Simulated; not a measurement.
# FeCo: magnetic order against temperature

FeCo, orthorhombic, space group Cmmm (No. 65), with a = 2.833 Å, b = 4.014 Å and c = 3.995 Å. Classical Heisenberg spins (512 of them), simulated by Monte Carlo with exchange couplings computed with PBEsol.

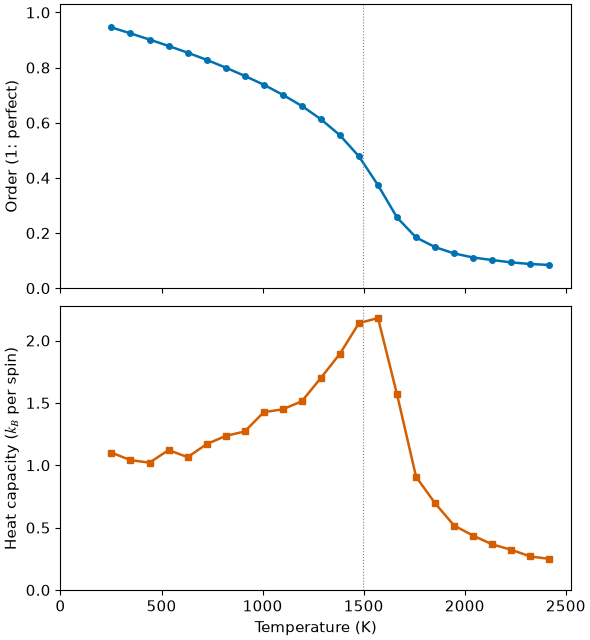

The heat capacity peaks near 1497 K, where the ferromagnetic order breaks down; the grid of temperatures makes this uncertain by some 94 K. Mean-field theory with the same couplings puts the transition at 2114 K, about 40 % higher, because it leaves out the fluctuations of neighbouring spins. Couplings and temperature belong to the order that was computed; the real material may order differently. Above the peak a little order remains because the simulated piece of crystal is finite, and the scatter of the points is statistical. Towards low temperature the heat capacity tends to one k_B per spin, not to zero: the spins are classical vectors.

The structure is taken as given: this run doesn't tell whether it is the form that the compound takes at room conditions.

Run time: 2.7 min on 4 threads of Intel Xeon Platinum 8375C at 2.90GHz (Ice Lake), shared host (SCF, exchange couplings and bands, from a saved state, PBEsol, spin-polarised, FeCo, 2 atoms, k-mesh 14×14×8, cutoff 420 eV). The earlier runs whose files it reads are not counted.
